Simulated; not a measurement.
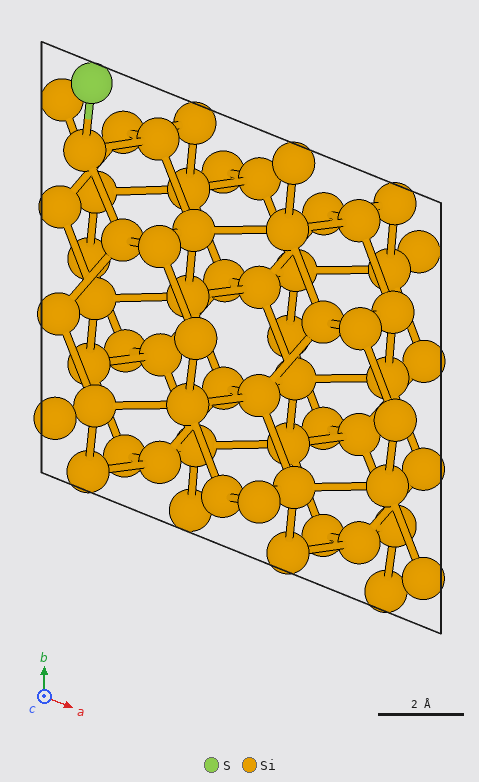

**Figure 1.** The input geometry (ball-and-stick view of the cell of the calculation, along the c axis). Near neighbours in the crystal (not all of them lie inside the picture): S has 4 Si at 2.36 to 2.51 Å; Si has 4 Si at 2.28 to 2.40 Å; Si has 1 S at 2.36 to 2.51 Å and 3 Si at 2.28 to 2.38 Å.

## Run report: Si63S (charge +1), single-point calculation (part 1 of 2)

System: Si63S (defect cell, 64 atoms in the cell, total charge +1).
Method: DFT PBE, scalar-relativistic, plane waves, PAW, spin-polarised.

The structure derives from a Materials Project entry.

**Input file**
```yaml
crystal:
  lattice:
    - [6.650888, 6.650889, 3.844771]
    - [-9.976333, 3.325444, 1.922386]
    - [3.325444, -9.976333, 9.611928]
  atoms:
    - { symbol: S, position: [0.125841908, 0.9509102312, 0.9511893003], spin: 0.2 }
    - { symbol: Si, position: [0.3811551592, 0.704718661, 0.7050862341] }
    - { symbol: Si, position: [0.1353903488, 0.7014934906, 0.203844517] }
    - { symbol: Si, position: [0.63435323, 0.455105064, 0.4548667594] }
    - { symbol: Si, position: [0.8850252988, 0.2072954746, 0.2076748653] }
    - { symbol: Si, position: [0.3860472225, 0.4559064455, 0.9539905234] }
    - { symbol: Si, position: [0.6324020539, 0.2021349317, 0.7051671749] }
    - { symbol: Si, position: [0.1340669526, 0.4538633939, 0.4548821081] }
    - { symbol: Si, position: [0.386002268, 0.2068162293, 0.2066475143] }
    - { symbol: Si, position: [0.1334403212, 0.2046814001, 0.7048465102] }
    - { symbol: Si, position: [0.8845504249, 0.9551368128, 0.4527152881] }
    - { symbol: Si, position: [0.6311569712, 0.9541103896, 0.9538780732] }
    - { symbol: Si, position: [0.8796136439, 0.7013548954, 0.7017878926] }
    - { symbol: Si, position: [0.3838645658, 0.9544268973, 0.4552027991] }
    - { symbol: Si, position: [0.6365897151, 0.7074325875, 0.2038098291] }
    - { symbol: Si, position: [0.8854712355, 0.4528883243, 0.9554710971] }
    - { symbol: Si, position: [0.1187973776, 0.5406687166, 0.0443320646] }
    - { symbol: Si, position: [0.365989481, 0.2946241791, 0.7946201195] }
    - { symbol: Si, position: [0.6169548783, 0.0445033677, 0.5451459023] }
    - { symbol: Si, position: [0.118896195, 0.2959714493, 0.2956693062] }
    - { symbol: Si, position: [0.3728755745, 0.0520224431, 0.0507468376], spin: 0.2 }
    - { symbol: Si, position: [0.1165909399, 0.0456188853, 0.5450127518] }
    - { symbol: Si, position: [0.8707013214, 0.7967087745, 0.2927273677] }
    - { symbol: Si, position: [0.6157005731, 0.7942010858, 0.7946732938] }
    - { symbol: Si, position: [0.866722589, 0.5437877976, 0.5433222258] }
    - { symbol: Si, position: [0.3682778588, 0.7956261456, 0.2955805323] }
    - { symbol: Si, position: [0.6189494066, 0.5475492392, 0.0443145789] }
    - { symbol: Si, position: [0.1083068399, 0.7884230252, 0.7900286719], spin: 0.2 }
    - { symbol: Si, position: [0.3663924618, 0.54599591, 0.5454959103] }
    - { symbol: Si, position: [0.8656957811, 0.2931473205, 0.7956774228] }
    - { symbol: Si, position: [0.6179597206, 0.2977604521, 0.2965518611] }
    - { symbol: Si, position: [0.8621158891, 0.0468649238, 0.0473669162] }
    - { symbol: Si, position: [0.0341440798, 0.1386258349, 0.9576990218], spin: 0.2 }
    - { symbol: Si, position: [0.2915105201, 0.8833435059, 0.7058919451] }
    - { symbol: Si, position: [0.544884853, 0.6338340552, 0.4547288453] }
    - { symbol: Si, position: [0.0516245005, 0.8842299522, 0.2019007124] }
    - { symbol: Si, position: [0.2956016369, 0.6351110218, 0.9555452552] }
    - { symbol: Si, position: [0.0463234189, 0.6339596815, 0.4547583349] }
    - { symbol: Si, position: [0.7945404087, 0.385578062, 0.2057934973] }
    - { symbol: Si, position: [0.5439807398, 0.3821379638, 0.7042244208] }
    - { symbol: Si, position: [0.7949161315, 0.1346620421, 0.4553650573] }
    - { symbol: Si, position: [0.2979351613, 0.3847190788, 0.2054793534] }
    - { symbol: Si, position: [0.5447905952, 0.1356848433, 0.9562133677] }
    - { symbol: Si, position: [0.0429081465, 0.3841435779, 0.7059643813] }
    - { symbol: Si, position: [0.2959601245, 0.1345211616, 0.4555557228] }
    - { symbol: Si, position: [0.7943175535, 0.8818583386, 0.7033013342] }
    - { symbol: Si, position: [0.5455692986, 0.8859509083, 0.2053216879] }
    - { symbol: Si, position: [0.7981792984, 0.6326251384, 0.9517843195] }
    - { symbol: Si, position: [0.2029976573, 0.6154943874, 0.7956148781] }
    - { symbol: Si, position: [0.4558569839, 0.3664325483, 0.544856418] }
    - { symbol: Si, position: [0.7049296763, 0.1180052948, 0.296133601] }
    - { symbol: Si, position: [0.2101111808, 0.3611801776, 0.0441872488] }
    - { symbol: Si, position: [0.4533976221, 0.1146148024, 0.7955421201] }
    - { symbol: Si, position: [0.2079441452, 0.1164361713, 0.2952312418] }
    - { symbol: Si, position: [0.9447028703, 0.8660709537, 0.0468712729], spin: 0.2 }
    - { symbol: Si, position: [0.706253315, 0.8649847167, 0.5430525389] }
    - { symbol: Si, position: [0.9570544617, 0.6163896497, 0.2949365697] }
    - { symbol: Si, position: [0.4548680408, 0.8676958964, 0.0458277581] }
    - { symbol: Si, position: [0.7046590946, 0.6129706027, 0.7925482101] }
    - { symbol: Si, position: [0.2046205187, 0.8661930067, 0.5454590462] }
    - { symbol: Si, position: [0.45863742, 0.6169761743, 0.2943013855] }
    - { symbol: Si, position: [0.955917863, 0.3656013059, 0.5450742465] }
    - { symbol: Si, position: [0.7051271, 0.366657362, 0.0453074096] }
    - { symbol: Si, position: [0.9556471988, 0.1120043, 0.7938551975] }
magnetization:
  spin_polarized: true
total_charge: 1
basis:
  ecutwfc: 420
  fft_grid_basis: typed
kpoints:
  mp_grid: { grid: [1, 1, 1] }
hamiltonian:
  xc: pbe
  pseudopotentials: { kind: paw }
scf:
  occupations: { method: gaussian, width: 0.05 }
output:
  forces: true
  stress: false
  eigenvalues: true
  bader: true
  write_density: true
  volumetric_format: npy
  populations: true
```

Run on 4 threads of Arm Neoverse N1, 98 GiB of memory available, shared host.

Launch command:
```bash
dft run input.yaml --threads 4 --pin off --max-ram 10240MiB --backend cpu --events-out ev --progress --plain --runs-dir out
```

**Output**
```
Engine: dft, aarch64-unknown-linux-gnu
Pseudopotentials: kind: paw
Pseudopotential: S, paw, valence charge 6, recommended cutoff 420 eV (normal), S.paw
Pseudopotential: Si, paw, valence charge 4, recommended cutoff 420 eV (normal), Si.paw
Functional definition: PBE
  parameter kappa = 0.804
  parameter beta = 0.06672455060314922
  exchange = pbe_x(kappa = kappa, mu = beta*pi^2/3)
  correlation = pbe_c(beta = beta)
Crystal: 64 atoms, lattice volume = 1360.567 Å³
Basis set: ecut = 420 eV, 26559 PW (Γ), exchange–correlation on 144×144×192 points (8 copies of the dense FFT grid, shifted against one another)
Bands: 193, of which v1, the nominal top of the filled ones, is band 129 counted from 1 (128 counted from 0)
Symmetry: 1 space group operations
Space group: P1 (ITA 1), of the structure as read, at distance tolerance 1.1e-4 Å
Magnetic group: BNS 1.1 (UNI 1), of the structure as read, at distance tolerance 1.1e-4 Å
k-points: 1
Non-local potential: S, projectors of the file, l = 0: 2, l = 1: 2, l = 2: 2
Non-local potential: Si, projectors of the file, l = 0: 2, l = 1: 2, l = 2: 2
PAW form: soft (Blöchl's): semilocal exchange-correlation on the pseudo side does not see the compensation charge
PAW one-centre angular grid: S, 110 points (default); XC on 64 Gauss nodes
PAW one-centre angular grid: Si, 110 points (default); XC on 64 Gauss nodes
Initial density: superposition of atomic densities (chi_scale 0.1, normalization cell, long waves kept (reshape's long-wave potential 0.26 eV rms))
Starting moments: Σ|m| = 1 μB on 5 of 64 sites
Initial wavefunctions: pseudopotential atomic-orbital guess
Functional: x = pbe(κ = 0.804, μ = 0.2195149727645171), c = pbe(β = 0.06672455060314922)
SCF iter   1: F=—  HF=-40965.776457 eV  |F-HF|=—  |Δ(HF+E_count)|=         —  Δρ=2.37e-2 (↑2.37e-2 ↓2.34e-2)  dr2=4.84e1  dr2_m=1.69e-2  M=0.446 μB ∫|m|=0.521 μB  β_m=0.30  ethr=3.10e-3  ⟨swp⟩=7.0  Hψ=1974  notcnv=0  defer=35
preconditioner: auto → Kerker (q_TF=auto, 2.067 Å⁻¹)  [metal: Δε(μ)=0.041 eV  Ē_g=7.900 eV  σ=0.050 eV  W_gap=0.44  n_scr=204 (ndim 8)  ℏωp=16.1 eV  f_vac=0.000  D(μ)=20.60/eV (n_scr^D=104)]
spin=Collinear: Kerker preconditioning applied to the charge; magnetization (m = ρ↑ − ρ↓) channel mixes plain (no charge-response kernel on spin).
SCF iter   2: F=—  HF=-40961.728958 eV  |F-HF|=—  |Δ(HF+E_count)|=    4.05e0  Δρ=1.80e-2 (↑1.80e-2 ↓1.78e-2)  dr2=2.98e1  dr2_m=8.44e-3  M=0.496 μB ∫|m|=0.562 μB  β_m=0.30  ethr=3.10e-3  ⟨swp⟩=1.0  Hψ=444  notcnv=0  defer=46
SCF iter   3: F=—  HF=-40955.407606 eV  |F-HF|=—  |Δ(HF+E_count)|=    6.32e0  Δρ=4.16e-3 (↑3.96e-3 ↓4.16e-3)  dr2=2.25e0  dr2_m=3.88e-3  M=0.644 μB ∫|m|=0.705 μB  β_m=0.30  ethr=3.10e-3  ⟨swp⟩=4.0  Hψ=1030  notcnv=0  defer=110
SCF iter   4: F=—  HF=-40955.231154 eV  |F-HF|=—  |Δ(HF+E_count)|=   1.76e-1  Δρ=2.65e-3 (↑2.59e-3 ↓2.65e-3)  dr2=9.64e-1  dr2_m=2.49e-3  M=0.717 μB ∫|m|=0.783 μB  β_m=0.30  ethr=8.75e-4  ⟨swp⟩=2.0  Hψ=548  notcnv=0  defer=110
SCF iter   5: F=—  HF=-40955.299083 eV  |F-HF|=—  |Δ(HF+E_count)|=   6.79e-2  Δρ=1.57e-3 (↑1.57e-3 ↓1.44e-3)  dr2=3.77e-1  dr2_m=1.71e-3  M=0.783 μB ∫|m|=0.856 μB  β_m=0.30  ethr=3.75e-4  ⟨swp⟩=3.0  Hψ=556  notcnv=0  defer=110
SCF iter   6: F=—  HF=-40955.321422 eV  |F-HF|=—  |Δ(HF+E_count)|=   2.23e-2  Δρ=8.87e-4 (↑8.87e-4 ↓8.44e-4)  dr2=7.02e-2  dr2_m=1.49e-3  M=0.843 μB ∫|m|=0.925 μB  β_m=0.30  ethr=1.47e-4  ⟨swp⟩=4.0  Hψ=588  notcnv=0  defer=110
SCF iter   7: F=—  HF=-40955.319082 eV  |F-HF|=—  |Δ(HF+E_count)|=   2.34e-3  Δρ=4.73e-4 (↑4.72e-4 ↓4.73e-4)  dr2=3.26e-2  dr2_m=1.12e-3  M=0.888 μB ∫|m|=0.982 μB  β_m=0.30  ethr=2.73e-5  ⟨swp⟩=2.0  Hψ=574  notcnv=0  defer=110
SCF iter   8: F=—  HF=-40955.320694 eV  |F-HF|=—  |Δ(HF+E_count)|=   1.61e-3  Δρ=3.34e-4 (↑3.22e-4 ↓3.34e-4)  dr2=3.50e-3  dr2_m=8.60e-4  M=0.920 μB ∫|m|=1.024 μB  β_m=0.30  ethr=1.27e-5  ⟨swp⟩=2.0  Hψ=548  notcnv=0  defer=110
SCF iter   9: F=—  HF=-40955.323079 eV  |F-HF|=—  |Δ(HF+E_count)|=   2.38e-3  Δρ=2.69e-4 (↑2.58e-4 ↓2.69e-4)  dr2=2.17e-3  dr2_m=6.44e-4  M=0.943 μB ∫|m|=1.059 μB  β_m=0.30  ethr=1.36e-6  ⟨swp⟩=2.0  Hψ=527  notcnv=0  defer=110
SCF iter  10: F=—  HF=-40955.324495 eV  |F-HF|=—  |Δ(HF+E_count)|=   1.42e-3  Δρ=1.98e-4 (↑1.92e-4 ↓1.98e-4)  dr2=2.70e-4  dr2_m=4.49e-4  M=0.958 μB ∫|m|=1.084 μB  β_m=0.30  ethr=8.44e-7  ⟨swp⟩=2.0  Hψ=534  notcnv=0  defer=110
Mixer restart at iter 10: flushing history
spin-set hold released at iteration 10 (site moments contracting): the magnetisation degrees of freedom join the quasi-Newton model from the next iteration; the mixer history was flushed
SCF iter  11: F=—  HF=-40955.325288 eV  |F-HF|=—  |Δ(HF+E_count)|=   7.94e-4  Δρ=1.63e-4 (↑1.62e-4 ↓1.63e-4)  dr2=1.87e-4  dr2_m=3.13e-4  M=0.968 μB ∫|m|=1.104 μB  β_m=0.54  ethr=1.05e-7  ⟨swp⟩=2.5  Hψ=535  notcnv=0  defer=110
preconditioner: auto → Resta (q_TF=auto, 2.067 Å⁻¹)  ε∞=5.3  [insulator: Δε(μ)=0.151 eV  Ē_g=7.794 eV  σ=0.050 eV  W_gap=0.97  n_scr=204 (ndim 8)  ℏωp=16.1 eV  f_vac=0.000  D(μ)=2.28/eV (n_scr^D=2)  ε∞_Penn≈5.3]
spin=Collinear: Resta preconditioning applied to the charge; magnetization (m = ρ↑ − ρ↓) channel mixes plain (no charge-response kernel on spin).
SCF iter  12: F=—  HF=-40955.326907 eV  |F-HF|=—  |Δ(HF+E_count)|=   1.62e-3  Δρ=3.83e-5 (↑3.83e-5 ↓3.60e-5)  dr2=1.42e-5  dr2_m=1.57e-5  M=0.988 μB ∫|m|=1.160 μB  β_m=0.71  ethr=7.26e-8  ⟨swp⟩=3.5  Hψ=771  notcnv=0  defer=110
SCF iter  13: F=—  HF=-40955.327104 eV  |F-HF|=—  |Δ(HF+E_count)|=   1.96e-4  Δρ=7.84e-6 (↑7.84e-6 ↓7.42e-6)  dr2=2.80e-6  dr2_m=5.06e-7  M=0.991 μB ∫|m|=1.172 μB  β_m=0.86  ethr=5.53e-9  ⟨swp⟩=4.0  Hψ=854  notcnv=0  defer=110
SCF iter  14: F=—  HF=-40955.327106 eV  |F-HF|=—  |Δ(HF+E_count)|=   2.55e-6  Δρ=1.94e-6 (↑1.94e-6 ↓1.86e-6)  dr2=3.71e-7  dr2_m=1.57e-8  M=0.991 μB ∫|m|=1.173 μB  β_m=0.93  ethr=1.09e-9  ⟨swp⟩=2.0  Hψ=534  notcnv=0  defer=110
SCF iter  15: F=—  HF=-40955.327107 eV  |F-HF|=—  |Δ(HF+E_count)|=   2.90e-7  Δρ=5.96e-7 (↑5.92e-7 ↓5.96e-7)  dr2=4.89e-8  dr2_m=1.19e-9  M=0.991 μB ∫|m|=1.173 μB  β_m=0.96  ethr=3.89e-11  ⟨swp⟩=18.5  Hψ=3102  notcnv=0
SCF iter  16: F=—  HF=-40955.327107 eV  |F-HF|=—  |Δ(HF+E_count)|=   3.19e-8  Δρ=2.81e-7 (↑2.81e-7 ↓2.33e-7)  dr2=8.78e-9  dr2_m=3.44e-10  M=0.991 μB ∫|m|=1.173 μB  β_m=0.98  ethr=1.90e-11  ⟨swp⟩=3.0  Hψ=908  notcnv=0
SCF iter  17: F=-40955.327107 eV  HF=-40955.327107 eV  |F-HF|=1.24e-10  |Δ(HF+E_count)|=   3.74e-9  Δρ=9.11e-8 (↑6.66e-8 ↓9.11e-8)  dr2=6.04e-10  dr2_m=3.34e-11  M=0.991 μB ∫|m|=1.173 μB  ethr=3.42e-12  ⟨swp⟩=3.0  Hψ=849  notcnv=0
SCF 1 converged in 17 iterations: F = -40955.327107 eV  dr2 = 6.04e-10
  greatest PAW one-centre occupation: 0.884 electrons in one spin orbital (limit 2), on the S atom at site 0 (counted from 0), in its partial waves of l = 0
```

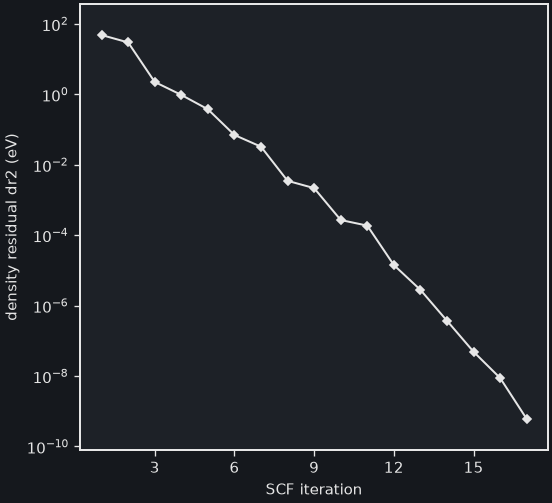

**Figure 2.** Convergence of the self-consistent field: density residual dr2 against the SCF iteration. The residual falls at every step.

```
SCF converged after 17 iterations
Magnetization: 0.9911 μB (128.9956 up, 128.0044 down)
Absolute magnetization: 1.1762 μB (∫|ρ↑−ρ↓|, with the PAW one-centre terms)
Spin contamination: 0.0024 ħ² per cell (⟨S²⟩ above its minimum at these occupations)
Per-site moments (μB) at R_I (Å): [(0.04025886322259112, 0.9728753459837358), (0.0024773924408823668, 0.9620073046518284), (0.00048013080337378384, 0.9636432492538252), (0.008112856268073435, 0.952457034618139), (0.003306703687014697, 0.9607793666999863), (0.0017570003314111215, 0.9606566596934298), (-0.0001594017993789455, 0.9613314781179326), (0.00031437651058528185, 0.9585045012709463), (0.004699511317655231, 0.9405793660069972), (0.0021147139804783104, 0.9616799761824989), (6.296278644037002e-5, 0.9641195729546189), (0.002693762371315142, 0.9617601918836098), (0.00418885579377191, 0.9541383606062045), (0.0011587771221562855, 0.9614903399437885), (0.0011371721212511928, 0.9609121732562972), (0.001272812810525784, 0.9600270981348014), (0.0012862325194707754, 0.9636432492538252), (0.0017274347851170219, 0.9606566596934298), (0.0001165674275088398, 0.9613314781179326), (0.0011202624582448356, 0.9585045012709463), (0.07731717765506978, 0.9405793660069972), (0.00046222033179124677, 0.9616799761824989), (0.0019879756153830053, 0.9641195729546189), (0.008067695406479482, 0.9617601918836098), (0.013536430340247135, 0.956904330050568), (-0.0002262354525708239, 0.9614903399437885), (0.0021620616385021386, 0.9609121732562972), (0.04256905636099489, 0.9541383606062045), (0.0020698943756364834, 0.9620073046518284), (0.003196007001760708, 0.9600270981348014), (0.014286601991278482, 0.952457034618139), (0.0007678136910690295, 0.9607793666999863), (0.02686825172359926, 0.9592008768345066), (0.002777293342392222, 0.9639864655214244), (0.0005238267812810646, 0.96360728546755), (0.0004265883133089614, 0.9623265103305286), (0.007510359903353496, 0.9648621909831329), (0.001684938477044309, 0.9630385042424999), (0.000496677974105806, 0.9647444821835949), (0.0013016256493327833, 0.9620298383335121), (4.886957641898325e-5, 0.9622100937075767), (0.002151753482411489, 0.9601654777008999), (0.003639566178710316, 0.9634429542800473), (0.0009899167281895004, 0.9644494018457455), (0.0005417922465696378, 0.9633593888622535), (0.004605391924145475, 0.9639503506138496), (0.001421263297483757, 0.9620601102223901), (-0.0003475016898203564, 0.9613329880591492), (0.0018167465858794252, 0.9647856465552237), (0.0012278924380737348, 0.9620298383335121), (0.0003796440649344267, 0.9622100937075767), (0.0004468627192649771, 0.9601654777008999), (0.006391064339073403, 0.9650393022565029), (0.0028706776231452766, 0.9633593888622535), (0.022939145909700077, 0.9613329880591492), (0.0010777901582687316, 0.9645253274281251), (0.0018033866134288543, 0.9630385042424999), (0.0038152103090047323, 0.9620601102223901), (0.00504606363645666, 0.9622798967997495), (0.0003071484119978113, 0.9639864655214244), (0.0006468261634167777, 0.96360728546755), (0.0014943007546798827, 0.9644494018457455), (0.00141564013094408, 0.9634429542800473), (-0.0005736768225095057, 0.9592008768345066)]
Free energy (F): -40955.327107 eV
Harris-Foulkes:  -40955.327107 eV  (|F-HF|=1.24e-10)
Internal energy: -40955.326188 eV  (E = F + TS)
E sigma→0 (E₀):  -40955.326647 eV
Entropy (-TS):   -0.000919 eV (-0.014 meV/atom)
Fermi energy:    5.965370 eV
--- Per-component energies (eV) ---
  E_band       = 143.917930
  E_kinetic    = 2630.812974
  E_local      = -2343.648217  (includes V_loc(G=0)·N_el)
  E_nonlocal   = 1660.742429
  E_hartree    = 683.415167
  E_xc         = -3558.627744
  E_vxc        = -3011.535235  (∫ρ·V_xc dr)
  E_paw        = -32903.726865  (= ΣΔE_a)
  E_vpaw       = -159.285041  (= ΣTr[D̂ρ^β])
  E_aug_tail   = 0.000397  (compensation charges beyond the density's cutoff)
  E_ewald      = -7124.294329
  E_smearing   = -0.000919  (= −TS)
  E_closure    = -0.000000  (closes the sum)
  E_deformation_potential = 11.822188  (in the stress; not in F)
  Σ components = -40955.327107   (vs F -40955.327107, Δ=0.00e0)
```

The run behind this (64 atoms in its input) took 8.1 min on 4 threads of Arm Neoverse N1. The machine was shared, so the time is rough. The program was a development build.
